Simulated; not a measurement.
# ZnSe (Stilleite, F-43m) under biaxial strain in the (001) plane, part 2 of 3

Wanted: the shifts of the zone-centre modes of ZnSe (Stilleite, F-43m) with strain.

DFT LDA, scalar-relativistic, plane waves, PAW; PAW set soft_1.

So far. Step 3 (Tight relaxation): The forces vanish by symmetry and the pressure is -0.002 GPa, within the tolerances set. The cell now holds 21.57 Å³/atom.

## (4) Modes at rest

The modes at rest are the reference of the series, and the response to a field gives the dielectric tensor and the Born charges.

input.yaml reads:

```yaml
crystal:
  lattice:
    - [0.0, 2.7836754256, 2.7836754256]
    - [2.7836754256, 0.0, 2.7836754256]
    - [2.7836754256, 2.7836754256, 0.0]
  atoms:
    - { symbol: Zn, position: [0.0, 0.0, 0.0] }
    - { symbol: Se, position: [0.75, 0.75, 0.75] }
kpoints:
  mp_grid: { grid: [12, 12, 12] }
hamiltonian:
  xc: lda
  pseudopotentials: { kind: paw, paw: { folder: soft_1 }, xc_functional: pbe }
scf:
  occupations: { method: fixed }
output:
  eigenvalues: true
phonons:
  method: dfpt
  dielectric: true
  rigid_motions: translations
```

The run is started by

```console
$ dft run input.yaml --threads 4 --pin off --max-ram 10240MiB --backend cpu --events-out ev --progress --plain --runs-dir out
```

Numbers of over 12 decimals in the logs are rounded to 6 here.

What it wrote:

```text
[...]
Crystal: 2 atoms, lattice volume = 43.141 Å³
Basis set: ecut = 420 eV, 869 PW (Γ), exchange–correlation on 54×54×54 points (8 copies of the dense FFT grid, shifted against one another)
Bands: 18, of which v1, the nominal top of the filled ones, is band 14 counted from 1 (13 counted from 0)
Symmetry: 24 space group operations
k-points: 280 of 1728 (irreducible under 4 space group operations, time reversal used)
[...]
SCF iter   1: F=—  HF=-8631.206151 eV  |F-HF|=—  |Δ(HF+E_count)|=         —  Δρ=5.96e-2  dr2=9.82e-1  ethr=3.10e-3  ⟨swp⟩=4.3  Hψ=24221  notcnv=0  defer=445
[...]
SCF iter  10: F=-8630.861499 eV  HF=-8630.861499 eV  |F-HF|=3.64e-12  |Δ(HF+E_count)|=  6.18e-11  Δρ=5.99e-8  dr2=5.15e-13  ethr=1.00e-12  ⟨swp⟩=8.0  Hψ=31766  notcnv=0
SCF 1 converged in 10 iterations: F = -8630.861499 eV  dr2 = 5.15e-13
[...]
NSCF: frozen V_eff on 1 k-points
DFPT response loops at Γ: preconditioner auto → none (the input reference at scf.mixing.eps_inf says where Resta's filter doesn't serve); β = 0.50; Broyden in place of MSR1
── the response to a field inside a basis, on 14×14×14 k-points: an SCF that follows is theirs, and a resumed run solves both again ──
Bands: 15, of which v1, the nominal top of the filled ones, is band 14 counted from 1 (13 counted from 0)
k-points: 280
[...]
Eigensolver: Dense (280 Hₖ)
SCF iter   1: F=—  HF=-8630.860051 eV  |F-HF|=—  |Δ(HF+E_count)|=         —  Δρ=1.40e-4  dr2=2.66e-6  ethr=1.00e-1
[...]
SCF iter   4: F=-8630.860049 eV  HF=-8630.860049 eV  |F-HF|=1.92e-8  |Δ(HF+E_count)|=   1.64e-6  Δρ=1.12e-5  dr2=2.84e-8  ethr=9.51e-9
SCF 1 converged in 4 iterations: F = -8630.860049 eV  dr2 = 2.84e-8
[...]
WARN: field response: ε∞ stands inside a basis, on 14×14×14 points; the force constants stand on the 12×12×12 k-mesh, whose period is 12.18 times the interband length at k = (0.0000, 0.0000, 0.0000), direct gap 1.247 eV, under 14: take them and everything formed from them as unconverged, and compare with a denser kpoints.mp_grid
SCF converged after 10 iterations
Free energy (F): -8630.861499 eV
[...]
Internal energy: -8630.861499 eV  (E = F + TS)
E sigma→0 (E₀):  -8630.861499 eV
Fermi energy:    6.957139 eV
[...]
--- Band table (eV; the first three rows and the last of 280) ---
  k-point 0: bands = [... 10 lower, 0.5018, 6.9571, 6.9571, 6.9571, 8.2039, 12.6539, 12.6539, 12.6539]
  k-point 1: bands = [... 10 lower, 0.5009, 6.1518, 6.8776, 6.8776, 8.8493, 12.5880, 12.7854, 12.7854]
  k-point 2: bands = [... 10 lower, 0.4996, 4.9175, 6.6758, 6.6758, 9.4944, 12.7575, 13.0855, 13.0855]
  k-point 279: bands = [... 10 lower, 0.8476, 1.9404, 3.9327, 3.9994, 12.3058, 12.6434, 13.8858, 14.5188]
--- Phonons (Γ-DFPT): 2 representative perturbations + reference, on 280 of 1728 k-points (Σ response iterations 7) ---
  k mesh reduced under 4 symmetry operations, with k and −k counted as one. Each operation leaves every solved perturbation unchanged. A smaller set is not considered because the run solves the response to a homogeneous field
  ASR residual: 4.223e-5 → 0.000e0 eV/Å²; symmetrization residual: 4.508e-6 eV/Å²
  ASR residual per site (eV/Å²): 2.48e-5 4.22e-5
  Γ frequencies (cm⁻¹): 0.00 0.00 0.00 217.80 217.80 217.80
  ε∞ (high-frequency dielectric tensor):
        7.507269     0.000000     0.000000
        0.000000     7.507269     0.000000
        0.000000     0.000000     7.507269
  ε⁰ (static dielectric tensor: ions relaxed, cell fixed):
       10.112545     0.000000     0.000000
        0.000000    10.112545    -0.000000
        0.000000    -0.000000    10.112545
  ε⁰ − ε∞ (ionic part):
        2.605276     0.000000    -0.000000
        0.000000     2.605276    -0.000000
       -0.000000    -0.000000     2.605276
  softest optical mode at Γ: 217.80 cm⁻¹; the repairs (sum rule, projections) moved no ω² at Γ by more than (0.51 cm⁻¹)²
  Born effective charges Z* (e; rows j = field, columns β = displacement):
    site 0:
         1.96861    0.00000   -0.00000
         0.00000    1.96861   -0.00000
         0.00000   -0.00000    1.96861
    site 1:
        -1.96861   -0.00000    0.00000
        -0.00000   -1.96861    0.00000
        -0.00000    0.00000   -1.96861
  Z* charge neutrality: 3.259e-4 e pre-enforcement
  solved inside a basis spanned on kpoints, on 14×14×14 k-points transformed towards the longest dipole: ε∞ is read to err by 2.0e-2, Z* by 1.7e-2 e (field_mesh: kpoints solves on kpoints); Z* is corrected for what the basis lacks
  optical modes at Γ without the LO–TO term, one row a degenerate level:
      ω (cm⁻¹)  modes    IR ((D/Å)²/amu)
        217.80      3             7.4991
  optical modes at Γ + LO–TO along q̂ = [1.0000, 0.0000, 0.0000]:
      ω (cm⁻¹)  modes    IR ((D/Å)²/amu)
        217.80      2             4.9994
        252.78      1             2.4997
  optical modes at Γ + LO–TO along q̂ = [0.0000, 1.0000, 0.0000]:
      ω (cm⁻¹)  modes    IR ((D/Å)²/amu)
        217.80      2             4.9994
        252.78      1             2.4997
  optical modes at Γ + LO–TO along q̂ = [0.0000, 0.0000, 1.0000]:
      ω (cm⁻¹)  modes    IR ((D/Å)²/amu)
        217.80      2             4.9994
        252.78      1             2.4997
```

Elapsed: 46 s, on 4 threads of Arm Neoverse V2, shared host; peak memory 1.3 GiB.

The column dr2 measures how far the density is from self-consistency, as an energy; F and HF (Harris–Foulkes) agree once it is small.

Numbers from this step:

```yaml
sum_rule_residual_before_enforcement: 4.22e-5 eV/Å²
miss_of_the_charge_sum_rule: 3.26e-4 e
estimated_error_of_the_dielectric_tensor: 0.02001
estimated_error_of_the_born_charges: 0.01683 e
point_group: -43m
highest_optical_mode_at_the_zone_centre_no_lo_to_term: 217.8 cm⁻¹
lowest_optical_zone_centre_mode: 217.8 cm⁻¹
mean_high_frequency_dielectric_constant: 7.507
largest_born_charge_third_of_the_trace: 1.969 e
mean_static_dielectric_constant: 10.11
top_of_the_zone_centre_spectrum_with_the_field: 252.8 cm⁻¹
```

Without the LO-TO term. Patterns of degenerate modes are one choice out of their space. The modes at Γ (shares of kinetic energy by element, %):

```
mode  frequency (cm⁻¹)  symmetry  Zn %  Se %
   1               0.0  acoustic    45    55
   2               0.0  acoustic    45    55
   3               0.0  acoustic    45    55
   4             217.8        T2    55    45
   5             217.8        T2    55    45
   6             217.8        T2    55    45
```

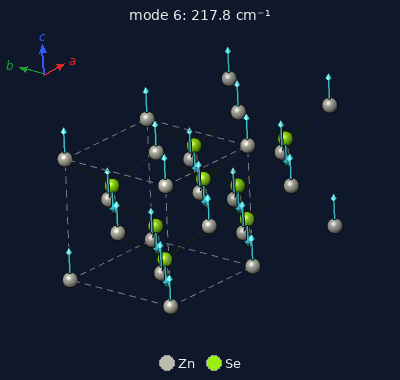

Displacement patterns of mode 6 at Γ; arrows are exaggerated. Bonds to atoms that aren't drawn are left out. 2×1×1 conventional cells are drawn. Some periodic images of atoms are drawn too.

Optical modes at the zone centre, without and with the macroscopic field of the longitudinal modes; each column is sorted by frequency, so a row need not hold one and the same mode. Modes with and without the field, by row:

```
rank among optical modes  no field (cm⁻¹)  q along (1, 0, 0) (cm⁻¹)
                       1            217.8                     217.8
                       2            217.8                     217.8
                       3            217.8                     252.8
```

Born charge (rows field, columns displacement) (e), principal values of the symmetric part by kind of site:

| atom | atoms with these values | low | middle | high | mean |
| --- | --- | --- | --- | --- | --- |
| Zn1 | 1 | 1.97 | 1.97 | 1.97 | 1.97 |
| Se2 | 1 | -1.97 | -1.97 | -1.97 | -1.97 |

In full for Zn1:

```
1.97 0.00 0.00
0.00 1.97 0.00
0.00 0.00 1.97
```

High-frequency dielectric tensor:

```
7.51 0.00 0.00
0.00 7.51 0.00
0.00 0.00 7.51
```

Static dielectric tensor (ions relaxed, fixed cell):

```
10.11  0.00  0.00
 0.00 10.11  0.00
 0.00  0.00 10.11
```

Transverse modes. Infrared lines, with heights relative to the strongest:

| position (cm⁻¹) | label | relative intensity |
| --- | --- | --- |
| 218 | T2 | 100 |

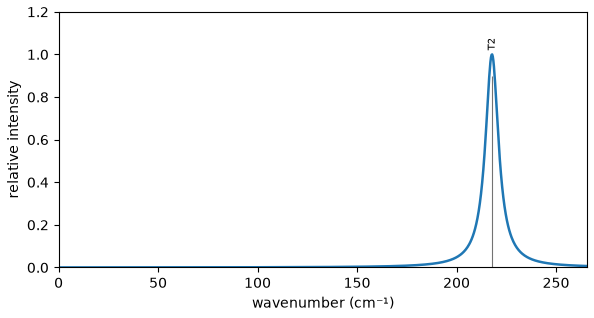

The infrared spectrum, broadened with Lorentzians of width 8 cm⁻¹; bars mark the lines.

Before it was imposed, the acoustic sum rule was missed by 4.2e-5 eV/Å² and the charge sum rule by 3.3e-4 e. Small misses are needed for a sound result but don't prove that mesh and cutoff are converged. The lowest optical mode is real, 218 cm⁻¹.

The log warns of the k mesh: “the force constants stand on the 12×12×12 k-mesh, whose period is 12.18 times the interband length at k = (0.0000, 0.0000, 0.0000), direct gap 1.247 eV, under 14: take them and everything formed from them as unconverged”. So the frequencies of this run count as unconverged too.

## (5) A member of the series: biaxial strain of +4 % in the (001) plane

The cell takes a biaxial strain of +4 % in the (001) plane. The strained lengths are held, while the rest of the cell and the atoms relax.

input.yaml, the sections that differ from step 4:

```yaml
crystal:
  lattice:
    - [0.0, 2.8950224428, 2.6800216182]
    - [2.8950224428, 0.0, 2.6800216182]
    - [2.8950224428, 2.8950224428, 0.0]
  atoms:
    - { symbol: Zn, position: [0.0, 0.0, 0.0] }
    - { symbol: Se, position: [0.75, 0.75, 0.75] }
  conventional_axes: [[-1, 1, 1], [1, -1, 1], [1, 1, -1]]
scf:
  occupations: { method: gaussian, width: 0.02 }
output:
  forces: true
  stress: true
  eigenvalues: true
relax:
  adjacent_minimum: "off"
  f_tol: 0.001
  max_steps: 60
  cell: { stress_tol: 0.01, fix: [a, b, gamma] }
# kpoints, hamiltonian: as in step 4
# phonons: removed
```

What it wrote:

```text
[...]
Crystal: 2 atoms, lattice volume = 44.923 Å³
Basis set: ecut = 420 eV, 885 PW (Γ)
Bands: 18, of which v1, the nominal top of the filled ones, is band 14 counted from 1 (13 counted from 0)
Symmetry: 8 space group operations
[...]
k-points: 163 of 1728 (time reversal used)
[...]
k-point 162: bands = [... 10 lower, 0.4655, 2.0116, 3.9690, 3.9690, 9.0986, 9.3262, 17.7713, 17.7713]
--- Relaxed structure (3 steps of the walk, 3 accepted, 1 SCFs on fresh bases) ---
[...]
cell:  # Å, volume = 44.3231 Å³
    - [0, 2.8950224428, 2.644215]
    - [2.8950224428, 0, 2.644215]
    - [2.8950224428, 2.8950224428, 0]
  atoms:
    - { symbol: Zn, position: [0, 0, 0] }
    - { symbol: Se, position: [0.750000, 0.750000, 0.750000] }
[key lines of the parts left out:]
SCF converged after 7 iterations
Free energy (F): -8630.827935 eV
Fermi energy:    7.218005 eV
P = ⅓ Tr σ = -2.0019 GPa (-20.019 kbar)
```

It took 12 s on 4 threads; peak memory 0.47 GiB.

The steps of the relaxation:

```csv
step,energy less that of the first step (eV),largest force component (eV/Å),pressure (GPa),volume (Å³)
1,0.0000,0.0000,-2.77,44.92
2,-0.0017,0.0000,-2.28,44.54
3,-0.0020,0.0000,-2.00,44.32
4*,-0.0019,0.0000,-2.00,44.32
```

Relaxation steps marked * repeat the geometry before them on a plane-wave basis chosen anew for their cell, so energy and pressure can jump there.

The run keeps the 8 symmetry operations that it works with, so distortions that break them were not tested.

```csv
"conventional cell, symmetrised",before,after,change
a (Å),4.094,4.094,+0.0 %
b (Å),4.094,4.094,+0.0 %
c (Å),5.360,5.288,-1.3 %
volume (Å³/atom),22.46,22.16,-1.3 %
```

The relaxed structure:

```xyz
2
Lattice="0.0000 2.8950 2.6442 2.8950 0.0000 2.6442 2.8950 2.8950 0.0000" Properties=species:S:1:pos:R:3 pbc="T T T"
Zn    0.0000    0.0000    0.0000
Se    4.3425    4.3425    3.9663
```

Numbers from this step:

* pressure: -2.002 GPa
* gap on the k-mesh: 0.9222 eV
* volume per atom: 22.16 Å³

The forces vanish by symmetry.

The cell shrank by 1.3 % in volume.

## (6) Modes of this member: biaxial strain of +4 % in the (001) plane

The zone-centre modes follow for biaxial strain of +4 % in the (001) plane, with the response to a field.

input.yaml, the sections that differ from step 5:

```yaml
crystal:
  lattice:
    - [0.0, 2.8950224428, 2.6442146041]
    - [2.8950224428, 0.0, 2.6442146041]
    - [2.8950224428, 2.8950224428, 0.0]
  atoms:
    - { symbol: Zn, position: [0.0, 0.0, 0.0] }
    - { symbol: Se, position: [0.75, 0.75, 0.75] }
scf:
  occupations: { method: fixed }
output:
  eigenvalues: true
phonons:
  method: dfpt
  dielectric: true
  rigid_motions: translations
# kpoints, hamiltonian: as in step 5
# relax: removed
```

What it wrote:

```text
[...]
Crystal: 2 atoms, lattice volume = 44.323 Å³
Basis set: ecut = 420 eV, 885 PW (Γ), exchange–correlation on 60×60×60 points (8 copies of the dense FFT grid, shifted against one another)
Bands: 18, of which v1, the nominal top of the filled ones, is band 14 counted from 1 (13 counted from 0)
Symmetry: 8 space group operations
k-points: 868 of 1728 (irreducible under 1 space group operation, time reversal used)
[...]
SCF iter   1: F=—  HF=-8631.179498 eV  |F-HF|=—  |Δ(HF+E_count)|=         —  Δρ=5.94e-2  dr2=1.00e0  ethr=3.10e-3  ⟨swp⟩=4.2  Hψ=74564  notcnv=0  defer=1431
[...]
SCF iter  10: F=-8630.827936 eV  HF=-8630.827936 eV  |F-HF|=1.82e-12  |Δ(HF+E_count)|=  3.09e-11  Δρ=3.36e-8  dr2=4.77e-13  ethr=1.00e-12  ⟨swp⟩=6.0  Hψ=79289  notcnv=0
SCF 1 converged in 10 iterations: F = -8630.827936 eV  dr2 = 4.77e-13
[...]
Bands: 15, of which v1, the nominal top of the filled ones, is band 14 counted from 1 (13 counted from 0)
k-points: 735
[...]
Eigensolver: Dense (735 Hₖ)
SCF iter   1: F=—  HF=-8630.827118 eV  |F-HF|=—  |Δ(HF+E_count)|=         —  Δρ=1.34e-4  dr2=2.42e-6  ethr=1.00e-1
[...]
SCF iter   4: F=-8630.827116 eV  HF=-8630.827116 eV  |F-HF|=1.70e-8  |Δ(HF+E_count)|=   1.64e-6  Δρ=1.09e-5  dr2=2.68e-8  ethr=8.65e-9
SCF 1 converged in 4 iterations: F = -8630.827116 eV  dr2 = 2.68e-8
[...]
SCF converged after 10 iterations
Free energy (F): -8630.827936 eV
[...]
Internal energy: -8630.827936 eV  (E = F + TS)
E sigma→0 (E₀):  -8630.827936 eV
Fermi energy:    6.756906 eV
[...]
--- Band table (eV; the first three rows and the last of 868) ---
  k-point 0: bands = [... 10 lower, 0.2129, 6.4699, 6.4699, 6.7569, 7.6791, 12.3091, 12.3523, 12.3523]
  k-point 1: bands = [... 10 lower, 0.2113, 5.7473, 6.3823, 6.6109, 8.3446, 12.1781, 12.4634, 12.5195]
  k-point 2: bands = [... 10 lower, 0.2080, 4.5597, 6.1600, 6.4455, 9.0063, 12.2033, 12.6824, 12.9270]
  k-point 867: bands = [... 10 lower, 0.3674, 1.1447, 5.4145, 5.9134, 8.8827, 12.5249, 13.3726, 15.0511]
[...]
k mesh reduced under 1 symmetry operation, with k and −k counted as one. Each operation leaves every solved perturbation unchanged. A smaller set is not considered because the run solves the response to a homogeneous field
  ASR residual: 3.131e-5 → 0.000e0 eV/Å²; symmetrization residual: 1.847e-6 eV/Å²
  ASR residual per site (eV/Å²): 3.13e-5 2.16e-5
  Γ frequencies (cm⁻¹): 0.00 0.00 0.00 202.15 207.13 207.13
  ε∞ (high-frequency dielectric tensor):
        7.819708     0.000000     0.000000
        0.000000     7.819708     0.000000
        0.000000     0.000000     7.504620
  ε⁰ (static dielectric tensor: ions relaxed, cell fixed):
       11.092706    -0.000000    -0.000000
       -0.000000    11.092706     0.000000
       -0.000000     0.000000    10.062692
  ε⁰ − ε∞ (ionic part):
        3.272998    -0.000000    -0.000000
       -0.000000     3.272998     0.000000
       -0.000000     0.000000     2.558072
[...]
Born effective charges Z* (e; rows j = field, columns β = displacement):
    site 0:
         2.12700    0.00000   -0.00000
         0.00000    2.12700    0.00000
        -0.00000    0.00000    1.83522
    site 1:
        -2.12700    0.00000    0.00000
         0.00000   -2.12700   -0.00000
         0.00000   -0.00000   -1.83522
  Z* charge neutrality: 3.947e-4 e pre-enforcement
[...]
optical modes at Γ without the LO–TO term, one row a degenerate level:
      ω (cm⁻¹)  modes    IR ((D/Å)²/amu)
        202.15      1             2.1724
        207.13      2             5.8363
  optical modes at Γ + LO–TO along q̂ = [1.0000, 0.0000, 0.0000]:
      ω (cm⁻¹)  modes    IR ((D/Å)²/amu)
        202.15      1             2.1724
        207.13      1             2.9181
        246.70      1             2.9181
  optical modes at Γ + LO–TO along q̂ = [0.0000, 1.0000, 0.0000]:
      ω (cm⁻¹)  modes    IR ((D/Å)²/amu)
        202.15      1             2.1724
        207.13      1             2.9181
        246.70      1             2.9181
  optical modes at Γ + LO–TO along q̂ = [0.0000, 0.0000, 1.0000]:
      ω (cm⁻¹)  modes    IR ((D/Å)²/amu)
        207.13      2             5.8363
        234.09      1             2.1724
```

It took 2.9 min on 4 threads; peak memory 2.9 GiB.

This step gave:

```yaml
sum_rule_residual_before_enforcement: 3.13e-5 eV/Å²
miss_of_the_charge_sum_rule: 3.95e-4 e
estimated_error_of_the_dielectric_tensor: 0.02098
estimated_error_of_the_born_charges: 0.01686 e
point_group: -42m
highest_optical_mode_at_the_zone_centre_no_lo_to_term: 207.1 cm⁻¹
lowest_optical_zone_centre_mode: 202.2 cm⁻¹
mean_high_frequency_dielectric_constant: 7.715
largest_born_charge_third_of_the_trace: 2.030 e
mean_static_dielectric_constant: 10.75
top_of_the_zone_centre_spectrum_with_the_field: 246.7 cm⁻¹
```

Without the LO-TO term. Patterns of degenerate modes are one choice out of their space. The modes at Γ (shares of kinetic energy by element, %):

```
mode  frequency (cm⁻¹)  symmetry  Zn %  Se %
   1               0.0  acoustic    45    55
   2               0.0  acoustic    45    55
   3               0.0  acoustic    45    55
   4             202.2        B2    55    45
   5             207.1         E    55    45
   6             207.1         E    55    45
```

Transverse modes. Lines of the infrared spectrum (strongest = 100):

```
position (cm⁻¹)  label  relative intensity
            202     B2                  37
            207      E                 100
```

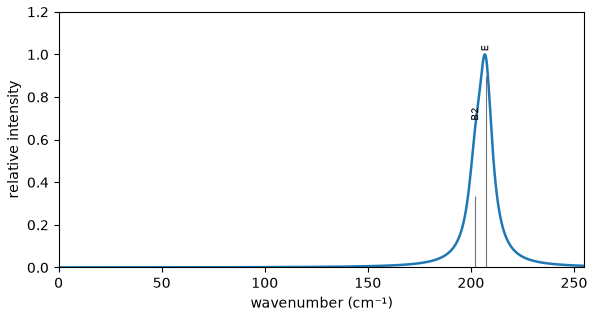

The infrared spectrum, broadened with Lorentzians of width 8 cm⁻¹; bars mark the lines.

Without the LO-TO term the lowest optical mode is real, 202 cm⁻¹, and the highest lies at 207.1 cm⁻¹.

The log warns of the k mesh: “the force constants stand on the 12×12×12 k-mesh, whose period is 11.44 times the interband length at k = (0.0000, 0.0000, 0.0000), direct gap 0.922 eV, under 14: take them and everything formed from them as unconverged”. So the frequencies of this run count as unconverged too.

(Part 2 of 3 ends here.)

[Logs are printed without paths, hosts, clocks, repeated set-up lines and the standing remarks that a program may print on its own settings, such as how far it seeks lower states.]

[Hosts, paths, dates, database ids (printed as entryN), source tags and the programs' standing remarks are cut or masked in the printed files.]
